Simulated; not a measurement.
Run report: LiF, single-point calculation

System: LiF (I4/mmm, 2 atoms in the cell).
Method: DFT r2SCAN, scalar-relativistic, plane waves, PAW, no spin polarisation.

The structure derives from an entry of the Crystallography Open Database. It belongs to a series of runs on one base structure; here: strain -0.025 along x and y, +0.000 along z, atoms carried along. Figures and captions count atoms from 1; the log counts them from 0 in places.

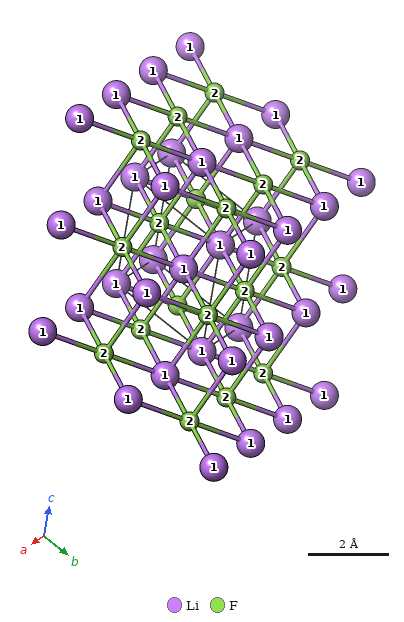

Figure 1. The structure as given in the input (ball-and-stick view of the reduced cell, repeated 3 × 2 × 2, seen slightly off an axis; atoms are numbered from 1 in the order of the input). An atom can appear more than once, as a periodic image. Near neighbours in the periodic cell (some may lie outside the picture): Li has 6 F at 1.96 to 2.01 Å; F has 6 Li at 1.96 to 2.01 Å.

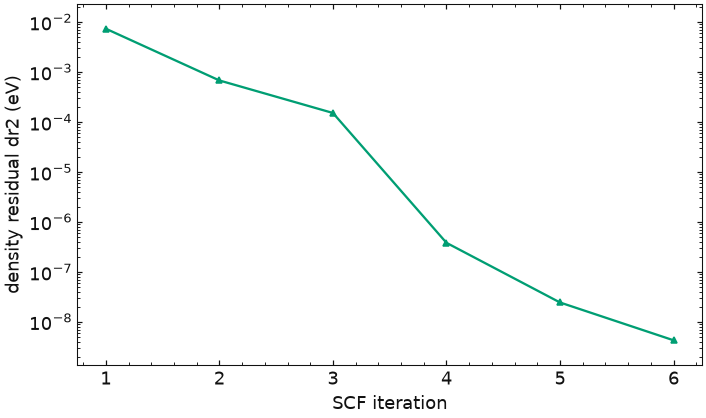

Figure 2. Convergence of the self-consistent field: density residual dr2 against the SCF iteration. The residual falls at every step.

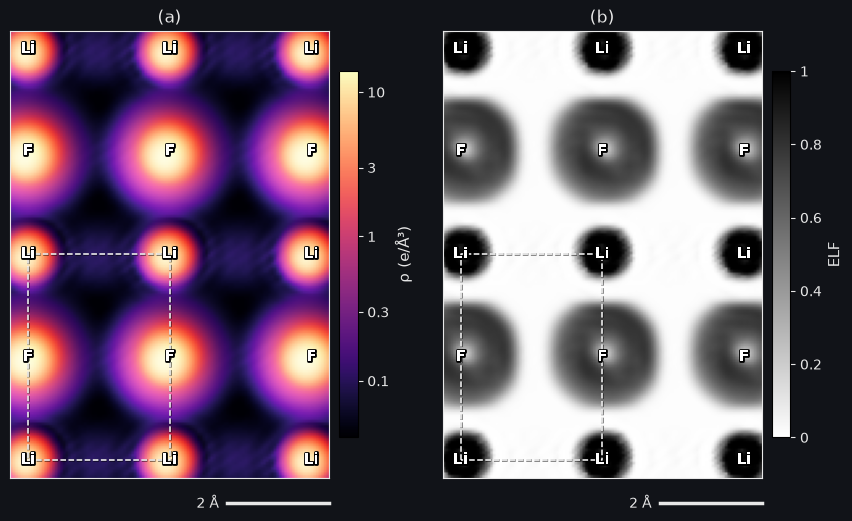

Figure 3. (a) valence pseudo-density; (b) electron localisation function on the (100) plane of the conventional cell. Atoms in the plane: Li and F. Li–F (2.01 Å): ρ is about 0.26 e/Å³ halfway; the ELF is about 0.40 at the midpoint. Away from the nuclei the density in this plane falls to 0.04 e/Å³ at its lowest. The strong features right at Li lie inside the PAW spheres (semicore, d or f shells) and say nothing about bonding. The fields are those of the smooth PAW valence density.

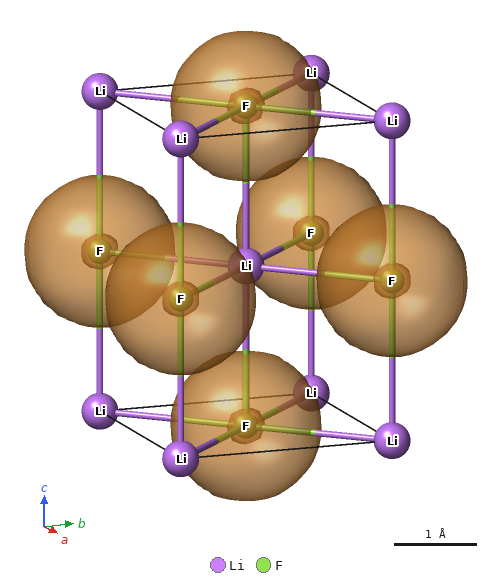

Figure 4. Isosurface of the ELF at 0.6 (orange), seen slightly off an axis. Only the valence region is drawn (cores and ρ < 0.01 e/Å³ removed). Sticks mark near contacts. The outline is the cell set on symmetry axes. Values along the shortest contacts: Li–F (1.96 Å): the ELF is about 0.45 at the midpoint. Li–F (2.01 Å): the ELF is about 0.40 at the midpoint.

These pictures come from the run below.

Input
```yaml
crystal:
  lattice:
    - [0.0, 1.96365, 2.014]
    - [1.96365, 0.0, 2.014]
    - [1.96365, 1.96365, 0.0]
  atoms:
    - { symbol: Li, position: [0.0, 0.0, 0.0] }
    - { symbol: F, position: [0.5, 0.5, 0.5] }
basis:
  ecutwfc: 500
kpoints:
  mp_grid: { grid: [10, 10, 10] }
hamiltonian:
  xc: r2scan
scf:
  occupations: { method: gaussian, width: 0.05 }
output:
  forces: true
  stress: true
  eigenvalues: true
  write_density: true
  write_potential: true
  elf: true
  volumetric_format: npy
```

Launched with:
```bash
dft run input.yaml --threads 1 --pin off --max-ram 2560MiB --backend cpu --events-out ev --progress --plain --runs-dir out
```

The program's output
```
Engine: dft, x86_64-unknown-linux-gnu
Pseudopotentials: kind: paw
Pseudopotential: Li, paw, valence charge 3, recommended cutoff 500 eV (meta_gga), Li.paw
Pseudopotential: F, paw, valence charge 7, recommended cutoff 500 eV (meta_gga), F.paw
Functional definition: r2SCAN
  parameter k0 = 0.174
  parameter k1 = 0.065
  parameter a1 = 4.9479
  exchange = r2scan_x(k0 = k0, k1 = k1, a1 = a1)
  correlation = r2scan_c
Crystal: 2 atoms, lattice volume = 15.532 Å³
Basis set: ecut = 500 eV, 403 PW (Γ), exchange–correlation on 96×96×96 points (64 copies of the dense FFT grid, shifted against one another)
Bands: 9, of which v1, the nominal top of the filled ones, is band 5 counted from 1 (4 counted from 0)
Symmetry: 16 space group operations
Space group: I4/mmm (ITA 139), of the structure as read, at distance tolerance 2.5e-5 Å
k-points: 102 of 1000
Non-local potential: Li, projectors of the file, l = 0: 3, l = 1: 2, l = 2: 1
Non-local potential: F, projectors of the file, l = 0: 2, l = 1: 2, l = 2: 1
PAW form: soft (Blöchl's): semilocal exchange-correlation on the pseudo side does not see the compensation charge
PAW frozen core: F, regenerated for the run's functional (the file was generated under x = pbe(κ = 0.804, μ = 0.2195149727645171), c = pbe(β = 0.06672455060314922))
PAW one-centre angular grid: Li, 302 points (default); XC on 327 of its mesh's 2665 points in the sphere
PAW one-centre angular grid: F, 302 points (default); XC on 160 Gauss nodes
Initial density: superposition of atomic densities (neutral atoms: chi_scale 0, normalization atom), corrected by the library's trained network
Initial wavefunctions: pseudopotential atomic-orbital guess
Functional: x = r2scan, c = r2scan; τ floored in thin density (d = 2e-4 eV/Å³)
SCF iter   1: F=—  HF=-1018.284015 eV  |F-HF|=—  |Δ(HF+E_count)|=         —  Δρ=7.39e-3  dr2=7.40e-3  dr2_τ=3.52e-2  ethr=1.77e-3  ⟨swp⟩=5.4  Hψ=5726  notcnv=0
preconditioner: auto → none  [insulator: Δε(μ)=10.658 eV  Ē_g=25.099 eV  σ=0.050 eV  W_gap=1.00  n_scr=0 (ndim 8)  ℏωp=26.6 eV  f_vac=0.000  D(μ)=0.00/eV (n_scr^D=0)  ε∞_Penn≈2.1]
SCF iter   2: F=—  HF=-1018.327872 eV  |F-HF|=—  |Δ(HF+E_count)|=   4.39e-2  Δρ=4.28e-3  dr2=6.81e-4  dr2_τ=2.63e-4  ethr=7.40e-5  ⟨swp⟩=2.0  Hψ=2554  notcnv=0
SCF iter   3: F=—  HF=-1018.327826 eV  |F-HF|=—  |Δ(HF+E_count)|=   4.61e-5  Δρ=1.45e-3  dr2=1.52e-4  dr2_τ=2.65e-5  ethr=6.81e-6  ⟨swp⟩=2.6  Hψ=1303  notcnv=0
SCF iter   4: F=—  HF=-1018.327794 eV  |F-HF|=—  |Δ(HF+E_count)|=   3.22e-5  Δρ=9.86e-5  dr2=3.82e-7  dr2_τ=1.74e-7  ethr=1.52e-6  ⟨swp⟩=1.0  Hψ=918  notcnv=0
SCF iter   5: F=—  HF=-1018.327795 eV  |F-HF|=—  |Δ(HF+E_count)|=   1.36e-6  Δρ=1.96e-5  dr2=2.44e-8  dr2_τ=5.45e-9  ethr=3.82e-9  ⟨swp⟩=2.5  Hψ=1485  notcnv=0
SCF iter   6: F=-1018.327795 eV  HF=-1018.327795 eV  |F-HF|=4.84e-10  |Δ(HF+E_count)|=   2.98e-8  Δρ=6.79e-6  dr2=4.27e-9  dr2_τ=3.40e-10  ethr=2.44e-10  ⟨swp⟩=4.0  Hψ=4173  notcnv=0
SCF 1 converged in 6 iterations: F = -1018.327795 eV  dr2 = 4.27e-9
  greatest PAW one-centre occupation: 0.999 electrons in one spin orbital (limit 2), on the Li atom at site 0 (counted from 0), in its partial waves of l = 0
SCF converged after 6 iterations
Free energy (F): -1018.327795 eV
Harris-Foulkes:  -1018.327795 eV  (|F-HF|=4.84e-10)
Internal energy: -1018.327795 eV  (E = F + TS)
E sigma→0 (E₀):  -1018.327795 eV
Fermi energy:    6.070368 eV
--- Per-component energies (eV) ---
  E_band       = -124.646530
  E_kinetic    = 232.889350
  E_local      = -628.254330  (includes V_loc(G=0)·N_el)
  E_nonlocal   = 39.740977
  E_hartree    = 220.255037
  E_xc         = -91.251494
  E_vxc        = -133.440104  (∫ρ·V_xc dr)
  E_paw        = -225.159546  (= ΣΔE_a)
  E_vpaw       = -85.732300  (= ΣTr[D̂ρ^β])
  E_aug_tail   = 0.000942  (compensation charges beyond the density's cutoff)
  E_vtau       = 9.640554  (kinetic-family band-sum trace: ∫τ·v_τ [+ j·A + Jᵃ·Aᵃ] dr)
  E_ewald      = -566.517340
  E_core_change = -0.031392  (= ΣΔE_core)
  E_smearing   = -0.000000  (= −TS)
  E_closure    = -0.000000  (closes the sum)
  Σ components = -1018.327795   (vs F -1018.327795, Δ=0.00e0)
--- Forces (eV/Å), atoms counted from 1 ---
  atom   1  Li    -0.00000000     0.00000000     0.00000000
  atom   2  F      0.00000000     0.00000000     0.00000000
  max |Σ_I F_I| component: 2.37e-29 eV/Å
--- Stress (GPa, compression-positive) ---
        2.766199       0.000000       0.000000
        0.000000       2.766199       0.000000
        0.000000       0.000000       0.214622
  P = ⅓ Tr σ = 1.9157 GPa (19.157 kbar)
--- Band table (eV; the first three rows and the last of 102) ---
  k-point 0: bands = ["-41.0076", "-20.4665", "0.7620", "0.7620", "0.8178", "11.3229", "26.6387", "26.7934", "27.0066"]
  k-point 1: bands = ["-41.0008", "-20.4254", "0.4767", "0.7411", "0.7711", "11.6225", "23.8880", "25.3572", "25.7814"]
  k-point 2: bands = ["-40.9829", "-20.3152", "-0.2514", "0.6874", "0.6910", "12.2831", "21.3213", "23.7483", "24.2303"]
  k-point 101: bands = ["-40.9232", "-19.7375", "-2.4405", "-0.2421", "-0.2421", "16.9952", "18.8381", "20.1575", "23.3963"]
```

Results in brief

- outcome: converged
- space group (tolerance 0.01 Å): I4/mmm (139)
- electrons treated: 10
- free energy: −1018.3278 eV
- Fermi energy: 6.070 eV
- gap on the k-point mesh: 10.51 eV
- pressure: 1.92 GPa
- largest force (length of the vector): under 0.001 eV/Å
- hardware: 1 thread of Oxide Virtual Turin-like (Zen 5), 32 GiB of memory available, shared host
- wall time: 3.4 s
- peak memory: 0.37 GiB
